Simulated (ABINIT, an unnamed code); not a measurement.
## KCl (Pm-3m): third-order response

Aim: Raman and infrared lines of KCl (Pm-3m).

Method: DFT LDA, scalar-relativistic, plane waves, PseudoDojo norm-conserving pseudopotentials, in ABINIT 10.8.3.

### Step 1. The structure

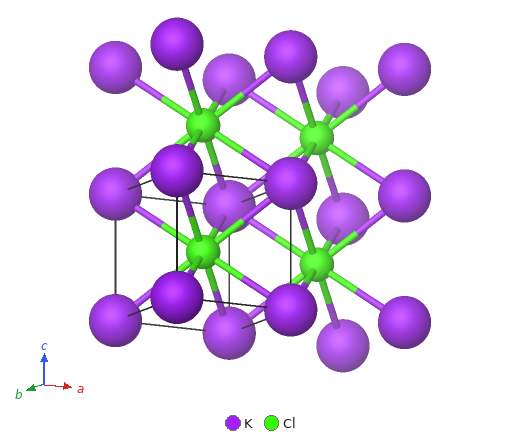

The starting structure, seen from a free direction (potassium purple, chlorine green). 2×1×2 cells are drawn. Some periodic images of atoms are drawn too.

### Step 2. Relaxing the cell and atoms

The harmonic expansion starts where the forces on the atoms vanish, and stress shifts the frequencies, so cell and atoms are relaxed with tight thresholds.

The starting cell comes from a relaxation made beforehand in the unnamed code (LDA, PseudoDojo NC).

The input, relax.abi:

```
# relaxation
ionmov 2
optcell 2
ecutsm 0.5
dilatmx 1.08
ntime 40
tolmxf 1.0d-05
tolvrs 1.0d-14
prtwf 0
prtden 0
chksymtnons 0

# basis, mesh and filling
ecut 32.0
ngkpt 6 6 6
nshiftk 1
shiftk 0.0 0.0 0.0
istwfk *1
occopt 1
nband 8
nstep 100
diemac 9.0
prtebands 0
prtgsr 0

# cell and atoms
acell 6.870224544 6.870224544 6.870224544
rprim 
    1.0 0.0 0.0
    0.0 1.0 0.0
    0.0 0.0 1.0
ntypat 2
znucl 19 17
natom 2
typat 1 2
xred 
    0.0 0.0 0.0
    0.5 0.5 0.5
pp_dirpath "./pseudo"
pseudos "K.upf, Cl.upf"
```

Launch:

```console
OMP_NUM_THREADS=1 mpirun -n 2 abinit relax.abi > relax.log
```

Numbers of over 12 decimals in the logs are rounded to 6 here.

relax.abo, the main output file:

```text
[banners, grids, parts of the stress and lines that vanish by symmetry left out]
- input  file    -> relax.abi
- output file    -> relax.abo
- root for input  files -> relaxi
[...]
Symmetries : space group Pm -3 m (#221); Bravais cP (primitive cubic)
[...]
mpw =        3575          nfft =       64000          nkpt =          20
[...]
== DATASET  1 ==================================================================
[...]
cutoff_energies: {ecut:  32.0, pawecutdg:  -1.0, }
[...]
ETOT  1  -46.435813591771    -4.644E+01 5.923E-02 8.485E+01
 ETOT  2  -46.463165464462    -2.735E-02 9.655E-05 5.143E+00
 ETOT  3  -46.464221226072    -1.056E-03 3.190E-05 7.486E-01
 ETOT  4  -46.464294620022    -7.339E-05 6.052E-06 1.189E-03
 ETOT  5  -46.464294795739    -1.757E-07 2.098E-08 4.139E-04
[...]
At SCF step   12       vres2   =  2.88E-17 < tolvrs=  1.00E-14 =>converged.
[...]
sigma(1 1)=  1.56683025E-07  sigma(3 2)=  0.00000000E+00
  sigma(2 2)=  1.56683025E-07  sigma(3 1)=  0.00000000E+00
  sigma(3 3)=  1.56683025E-07  sigma(2 1)=  0.00000000E+00
[...]
convergence: {deltae:  1.123E-12, res2:  2.884E-17, residm:  1.916E-19, diffor: null, }
etotal    :  -4.64642948E+01
[...]
ETOT  1  -46.464294845121    -4.646E+01 4.712E-13 2.761E-06
[...]
At SCF step    7       vres2   =  5.10E-15 < tolvrs=  1.00E-14 =>converged.
[...]
sigma(1 1)=  1.43200509E-07  sigma(3 2)=  0.00000000E+00
  sigma(2 2)=  1.43200509E-07  sigma(3 1)=  0.00000000E+00
  sigma(3 3)=  1.43200509E-07  sigma(2 1)=  0.00000000E+00
[...]
convergence: {deltae:  0.000E+00, res2:  5.102E-15, residm:  9.077E-19, diffor: null, }
etotal    :  -4.64642948E+01
[...]
ETOT  1  -46.464294807852    -4.646E+01 3.125E-10 3.113E-04
[...]
ETOT  8  -46.464294849208     1.421E-14 4.518E-18 1.038E-14
 ETOT  9  -46.464294849209    -6.679E-13 1.041E-19 1.203E-16
 At SCF step    9       vres2   =  1.20E-16 < tolvrs=  1.00E-14 =>converged.
[...]
sigma(1 1)=  3.89491694E-10  sigma(3 2)=  0.00000000E+00
  sigma(2 2)=  3.89491694E-10  sigma(3 1)=  0.00000000E+00
  sigma(3 3)=  3.89491693E-10  sigma(2 1)=  0.00000000E+00
[...]
convergence: {deltae: -6.679E-13, res2:  1.203E-16, residm:  1.041E-19, diffor: null, }
etotal    :  -4.64642948E+01
[...]
At Broyd/MD step   3, gradients are converged :
[...]
sigma(1 1)=  3.89491694E-10  sigma(3 2)=  0.00000000E+00
  sigma(2 2)=  3.89491694E-10  sigma(3 1)=  0.00000000E+00
  sigma(3 3)=  3.89491693E-10  sigma(2 1)=  0.00000000E+00
[...]
- sigma(1 1)=  1.14592413E-05  sigma(3 2)=  0.00000000E+00
- sigma(2 2)=  1.14592413E-05  sigma(3 1)=  0.00000000E+00
- sigma(3 3)=  1.14592412E-05  sigma(2 1)=  0.00000000E+00
[...]
fcart     -0.0000000000E+00 -0.0000000000E+00 -0.0000000000E+00
           strten      3.8949169367E-10  3.8949169367E-10  3.8949169280E-10
================================================================================

[key lines of the parts left out:]
pressure_GPa:  -1.1459E-05
Total energy (etotal) [Ha]= -4.64642948492089E+01
```

Run time: 42 s. Hardware: 2 MPI ranks of Arm Neoverse N1, shared host.

Little changed from the start: no atom moved by 0.005 Å and no cell edge by 0.1 %.

This step gave:

- volume per atom: 24.02 Å³
- pressure: -1.15e-5 GPa

### Step 3. Self-consistent run for the response

The response is built on these wavefunctions, so the potential is converged far more tightly than an energy would need.

The input, gs.abi:

```
# ground state
tolvrs 1.0d-16
prtden 1
prtwf 1

# basis, mesh and filling
ecut 32.0
ngkpt 6 6 6
nshiftk 1
shiftk 0.0 0.0 0.0
istwfk *1
occopt 1
nband 8
nstep 100
diemac 9.0
prtebands 0
prtgsr 0

# cell and atoms
acell 6.869849312 6.869849312 6.869849312
rprim 
    1.0 0.0 0.0
    0.0 1.0 0.0
    0.0 0.0 1.0
ntypat 2
znucl 19 17
natom 2
typat 1 2
xred 
    0.0 0.0 0.0
    0.5 0.5 0.5
pp_dirpath "./pseudo"
pseudos "K.upf, Cl.upf"
```

Launch:

```console
OMP_NUM_THREADS=1 mpirun -n 2 abinit gs.abi > gs.log
```

gs.abo, the main output file:

```text
[banners, grids, parts of the stress and lines that vanish by symmetry left out]
- input  file    -> gs.abi
- output file    -> gs.abo
- root for input  files -> gsi
[...]
Symmetries : space group Pm -3 m (#221); Bravais cP (primitive cubic)
[...]
mpw =        2832          nfft =       46656          nkpt =          20
[...]
== DATASET  1 ==================================================================
[...]
cutoff_energies: {ecut:  32.0, pawecutdg:  -1.0, }
[...]
ETOT  1  -46.441994038637    -4.644E+01 4.012E-02 7.132E+01
 ETOT  2  -46.462360920422    -2.037E-02 6.223E-05 6.932E+00
 ETOT  3  -46.464250877648    -1.890E-03 6.495E-05 4.295E-01
 ETOT  4  -46.464305972277    -5.509E-05 4.188E-06 1.990E-03
 ETOT  5  -46.464306267594    -2.953E-07 1.631E-08 3.392E-05
[...]
ETOT 10  -46.464306279036     1.371E-12 2.653E-17 4.066E-14
 ETOT 11  -46.464306279037    -8.455E-13 4.020E-19 4.961E-17
 At SCF step   11       vres2   =  4.96E-17 < tolvrs=  1.00E-16 =>converged.
[...]
sigma(1 1)=  2.87552041E-06  sigma(3 2)=  0.00000000E+00
  sigma(2 2)=  2.87552041E-06  sigma(3 1)=  0.00000000E+00
  sigma(3 3)=  2.87552041E-06  sigma(2 1)=  0.00000000E+00
[...]
convergence: {deltae: -8.455E-13, res2:  4.961E-17, residm:  4.020E-19, diffor: null, }
etotal    :  -4.64643063E+01
[...]
sigma(1 1)=  2.87552041E-06  sigma(3 2)=  0.00000000E+00
  sigma(2 2)=  2.87552041E-06  sigma(3 1)=  0.00000000E+00
  sigma(3 3)=  2.87552041E-06  sigma(2 1)=  0.00000000E+00
[...]
- sigma(1 1)=  8.46007312E-02  sigma(3 2)=  0.00000000E+00
- sigma(2 2)=  8.46007312E-02  sigma(3 1)=  0.00000000E+00
- sigma(3 3)=  8.46007312E-02  sigma(2 1)=  0.00000000E+00
[...]
fcart     -0.0000000000E+00 -0.0000000000E+00 -0.0000000000E+00
           strten      2.8755204073E-06  2.8755204073E-06  2.8755204073E-06
================================================================================

[key lines of the parts left out:]
pressure_GPa:  -8.4601E-02
```

Elapsed: 14 s, on 2 MPI ranks; 27 s of CPU time.

Numbers from this step:

| Quantity | Value |
| --- | --- |
| pressure | -0.08460 GPa |

The cell stands at -0.085 GPa, close enough for phonons.

### Step 4. Empty bands

Empty bands on the ground state's density check that the gap assumed so far is there in this cell.

The input, gap.abi:

```
# empty bands on the ground state's density
iscf -2
getden_filepath "gso_DEN"
tolwfr 1.0d-12
nbdbuf 2
prtwf 0

# basis, mesh and filling
ecut 32.0
ngkpt 6 6 6
nshiftk 1
shiftk 0.0 0.0 0.0
istwfk *1
occopt 1
nband 12
nstep 100
diemac 9.0
prtebands 0
prtgsr 0

# cell and atoms
acell 6.869849312 6.869849312 6.869849312
rprim 
    1.0 0.0 0.0
    0.0 1.0 0.0
    0.0 0.0 1.0
ntypat 2
znucl 19 17
natom 2
typat 1 2
xred 
    0.0 0.0 0.0
    0.5 0.5 0.5
pp_dirpath "./pseudo"
pseudos "K.upf, Cl.upf"
```

Launch:

```console
OMP_NUM_THREADS=1 mpirun -n 2 abinit gap.abi > gap.log
```

gap.abo, the main output file:

```text
[banners, grids, parts of the stress and lines that vanish by symmetry left out]
- input  file    -> gap.abi
- output file    -> gap.abo
- root for input  files -> gapi
[...]
Symmetries : space group Pm -3 m (#221); Bravais cP (primitive cubic)
[...]
mpw =        2832          nfft =       46656          nkpt =          20
[...]
== DATASET  1 ==================================================================
[...]
cutoff_energies: {ecut:  32.0, pawecutdg:  -1.0, }
[...]
-outvars: echo values of variables after computation
            acell      6.8698493120E+00  6.8698493120E+00  6.8698493120E+00 Bohr
================================================================================
```

The job ended after 15 s (2 MPI ranks; 30 s of CPU time).

Numbers from this step:

```yaml
gap_on_the_k_mesh: 5.125 eV
```

In this cell the gap on the mesh is 5.1 eV, indirect (smallest direct 5.4 eV), so fixed occupations hold.

### Step 5. Linear response at Γ

The derivative of the wavefunctions by k comes first, since the response to a field is built on it; then the field and the displacements that symmetry doesn't supply are solved at q = 0. By the 2n+1 theorem the first-order wavefunctions also give third derivatives: Raman tensors and the non-linear susceptibility.

It reads the wavefunctions written in step 3.

The input, dfpt_gamma.abi:

```
ndtset 3

# common to the responses
getwfk_filepath "gso_WFK"
kptopt 2
nqpt 1
qpt 0.0 0.0 0.0
asr 0
chneut 0

# d/dk
rfelfd1 2
rfdir1 1 1 1
iscf1 -3
tolwfr1 1.0d-20

# displacements, field
rfphon2 1
rfatpol2 1 2
rfdir2 1 1 1
rfelfd2 3
getddk2 1
tolvrs2 1.0d-10
prepanl2 1
prtden2 1

# third order
optdriver3 5
getden_filepath3 "gso_DEN"
get1den3 2
get1wf3 2
getddk3 1
d3e_pert1_elfd3 1
d3e_pert1_phon3 1
d3e_pert1_atpol3 1 2
d3e_pert1_dir3 1 1 1
d3e_pert2_elfd3 1
d3e_pert2_dir3 1 1 1
d3e_pert3_elfd3 1
d3e_pert3_dir3 1 1 1
usepead3 1
tolvrs3 1.0d-10

# basis, mesh and filling
ecut 32.0
ngkpt 6 6 6
nshiftk 1
shiftk 0.0 0.0 0.0
istwfk *1
occopt 1
nband 8
nstep 100
diemac 9.0
prtebands 0
prtgsr 0

# cell and atoms
acell 6.869849312 6.869849312 6.869849312
rprim 
    1.0 0.0 0.0
    0.0 1.0 0.0
    0.0 0.0 1.0
ntypat 2
znucl 19 17
natom 2
typat 1 2
xred 
    0.0 0.0 0.0
    0.5 0.5 0.5
pp_dirpath "./pseudo"
pseudos "K.upf, Cl.upf"
```

Launch:

```console
OMP_NUM_THREADS=1 mpirun -n 2 abinit dfpt_gamma.abi > dfpt_gamma.log
```

dfpt_gamma.abo, the main output file:

```text
[banners, grids, parts of the stress and lines that vanish by symmetry left out]
- input  file    -> dfpt_gamma.abi
- output file    -> dfpt_gamma.abo
- root for input  files -> dfpt_gammai
[...]
DATASET    1 : space group Pm -3 m (#221); Bravais cP (primitive cubic)
[...]
nfft =       46656          nkpt =         112
[...]
DATASET    2 : space group Pm -3 m (#221); Bravais cP (primitive cubic)
[...]
nfft =       46656          nkpt =         112
[...]
DATASET    3 : space group Pm -3 m (#221); Bravais cP (primitive cubic)
[...]
mpw =        2832          nfft =       46656          nkpt =         112
[...]
== DATASET  1 ==================================================================
[...]
cutoff_energies: {ecut:  32.0, pawecutdg:  -1.0, }
[...]
- 17.00000   7.00000  180309                  znucl, zion, pspdat
[...]
Perturbation : derivative vs k along direction   1
[...]
-ETOT  1  -12.039410232304     -1.204E+01 8.929E-02 0.000E+00
 ETOT  2  -12.081348312654     -4.194E-02 2.222E-03 0.000E+00
 ETOT  3  -12.081752706745     -4.044E-04 1.995E-05 0.000E+00
 ETOT  4  -12.081758109555     -5.403E-06 4.271E-07 0.000E+00
 ETOT  5  -12.081758199282     -8.973E-08 1.168E-08 0.000E+00
[...]
At SCF step   13   max residual=  9.99E-21 < tolwfr=  1.00E-20 =>converged.
[...]
Perturbation : derivative vs k along direction   2
[...]
-ETOT  1  -12.039255583400     -1.204E+01 8.929E-02 0.000E+00
[...]
At SCF step   13   max residual=  9.99E-21 < tolwfr=  1.00E-20 =>converged.
[...]
Perturbation : derivative vs k along direction   3
[...]
-ETOT  1  -12.039410228936     -1.204E+01 8.929E-02 0.000E+00
[...]
At SCF step   13   max residual=  9.99E-21 < tolwfr=  1.00E-20 =>converged.
[...]
1        1       0.7708918212    0.0000000000
     1        2       0.0000000000    0.0000000000
     1        3       0.0000000000    0.0000000000
     2        1       0.0000000000    0.0000000000
     2        2       0.7708918212    0.0000000000
     2        3       0.0000000000    0.0000000000
     3        1       0.0000000000    0.0000000000
     3        2       0.0000000000    0.0000000000
     3        3       0.7708918212    0.0000000000
[...]
== DATASET  2 ==================================================================
[...]
cutoff_energies: {ecut:  32.0, pawecutdg:  -1.0, }
[...]
Perturbation : displacement of atom   1   along direction   1
[...]
-ETOT  1   2.579022     -1.531E+03 4.683E+00 1.387E+02
[...]
At SCF step   11       vres2   =  1.91E-11 < tolvrs=  1.00E-10 =>converged.
[...]
Perturbation : displacement of atom   2   along direction   1
[...]
-ETOT  1   1.105789     -5.710E+02 1.518E+00 6.880E+02
[...]
At SCF step    9       vres2   =  3.00E-11 < tolvrs=  1.00E-10 =>converged.
[...]
Perturbation : homogeneous electric field along direction   1
[...]
-ETOT  1  -32.945347714395     -3.295E+01 1.452E+00 1.217E+04
[...]
At SCF step   10       vres2   =  1.84E-11 < tolvrs=  1.00E-10 =>converged.
[...]
Perturbation : homogeneous electric field along direction   2
[...]
-ETOT  1  -32.952852479956     -3.295E+01 1.452E+00 1.217E+04
[...]
At SCF step   10       vres2   =  1.91E-11 < tolvrs=  1.00E-10 =>converged.
[...]
Perturbation : homogeneous electric field along direction   3
[...]
-ETOT  1  -32.945347893807     -3.295E+01 1.452E+00 1.217E+04
[...]
ETOT  9  -39.609355752227     -2.755E-11 1.197E-12 3.948E-10
 ETOT 10  -39.609355752228     -6.537E-13 2.443E-14 1.922E-11
 At SCF step   10       vres2   =  1.92E-11 < tolvrs=  1.00E-10 =>converged.
[...]
Dielectric tensor, in cartesian coordinates,
[...]
1    4   1    4         2.8352730838        -0.0000000000
   1    4   2    4        -0.0000000000        -0.0000000000
   1    4   3    4        -0.0000000000        -0.0000000000
   2    4   1    4        -0.0000000000        -0.0000000000
   2    4   2    4         2.8352730838        -0.0000000000
   2    4   3    4        -0.0000000000        -0.0000000000
   3    4   1    4        -0.0000000000        -0.0000000000
   3    4   2    4        -0.0000000000        -0.0000000000
   3    4   3    4         2.8352730838        -0.0000000000
  Effective charges, in cartesian coordinates,
[...]
1    1   1    4         1.1844204804         0.0000000000
   2    1   1    4         0.0000000000         0.0000000000
   3    1   1    4         0.0000000000         0.0000000000
   1    2   1    4        -1.1888026974         0.0000000000
   2    2   1    4         0.0000000000         0.0000000000
[...]
Effective charges, in cartesian coordinates,
[...]
2    4   1    2         0.0000000000         0.0000000000
   3    4   1    2         0.0000000000         0.0000000000
   1    4   2    2         0.0000000000         0.0000000000
   2    4   2    2        -1.1888026454         0.0000000000
   3    4   2    2         0.0000000000         0.0000000000
   1    4   3    2         0.0000000000         0.0000000000
   2    4   3    2         0.0000000000         0.0000000000
   3    4   3    2        -1.1888026454         0.0000000000
  Phonon wavevector (reduced coordinates) :  0.00000  0.00000  0.00000
 Phonon energies in Hartree :
[...]
Phonon frequencies in cm-1    :
-  8.279133E-01  8.279133E-01  8.279135E-01  1.362620E+02  1.362620E+02
-  1.362620E+02
  Phonon at Gamma, with non-analyticity in the
[...]
Phonon energies in Hartree :
[...]
Phonon frequencies in cm-1    :
-  8.279133E-01  8.279133E-01  8.506242E-01  1.362620E+02  1.362620E+02
-  2.143079E+02
  Phonon at Gamma, with non-analyticity in the
[...]
Phonon energies in Hartree :
[...]
Phonon frequencies in cm-1    :
-  8.279133E-01  8.279135E-01  8.506241E-01  1.362620E+02  1.362620E+02
-  2.143079E+02
  Phonon at Gamma, with non-analyticity in the
[...]
Phonon energies in Hartree :
[...]
Phonon frequencies in cm-1    :
-  8.279133E-01  8.279135E-01  8.506240E-01  1.362620E+02  1.362620E+02
-  2.143079E+02
[...]
== DATASET  3 ==================================================================
[...]
cutoff_energies: {ecut:  32.0, pawecutdg:  -1.0, }
[...]
1          1       -0.000000000       -0.000000000       -0.000000000
[...]
1          2       -0.000000000       -0.000000000       -0.000000000
[...]
1          3       -0.000000000       -0.000000000       -0.000000000
[...]
2          1       -0.000000000       -0.000000000       -0.000000000
[...]
2          2       -0.000000000       -0.000000000       -0.000000000
[...]
2          3       -0.000000000       -0.000000000       -0.000000000
[...]
strten2     0.0000000000E+00  0.0000000000E+00  0.0000000000E+00
           strten3     0.0000000000E+00  0.0000000000E+00  0.0000000000E+00
================================================================================
```

Wall time 8.3 min (2 MPI ranks); 17 min of CPU time.

This step gave:

```
miss of the charge sum rule                                       : 0.004382 e
largest acoustic frequency at the zone centre before the sum rule : 0.83 cm⁻¹
highest optical zone-centre mode (no LO-TO term)                  : 136.3 cm⁻¹
lowest optical zone-centre mode                                   : 136.3 cm⁻¹
mean high-frequency dielectric constant                           : 2.835
largest Born charge in size (third of the trace)                  : 1.189 e
```

Born charge (rows field, columns displacement), before the sum rule (e), principal values of the symmetric part by kind of site:

| atom | atoms with these values | low | middle | high | mean |
| --- | --- | --- | --- | --- | --- |
| K1 | 1 | 1.18 | 1.18 | 1.18 | 1.18 |
| Cl2 | 1 | -1.19 | -1.19 | -1.19 | -1.19 |

In full for K1:

```
1.18 0.00 0.00
0.00 1.18 0.00
0.00 0.00 1.18
```

High-frequency dielectric tensor:

```
2.84 0.00 0.00
0.00 2.84 0.00
0.00 0.00 2.84
```

The acoustic modes at Γ come out as far as 0.8 cm⁻¹ from zero, where they should vanish, a small numerical error; the Born charges miss their sum rule by 0.0044 e, which is good.

[end of part 1 of 3]

[Host names and launcher messages were left out of these logs when they were recorded.]

[Logs are printed without paths, hosts, clocks, repeated set-up lines and the standing remarks that a program may print on its own settings, such as how far it seeks lower states.]

[Hosts, paths, dates, database ids (printed as entryN), source tags and the programs' standing remarks are cut or masked in the printed files.]
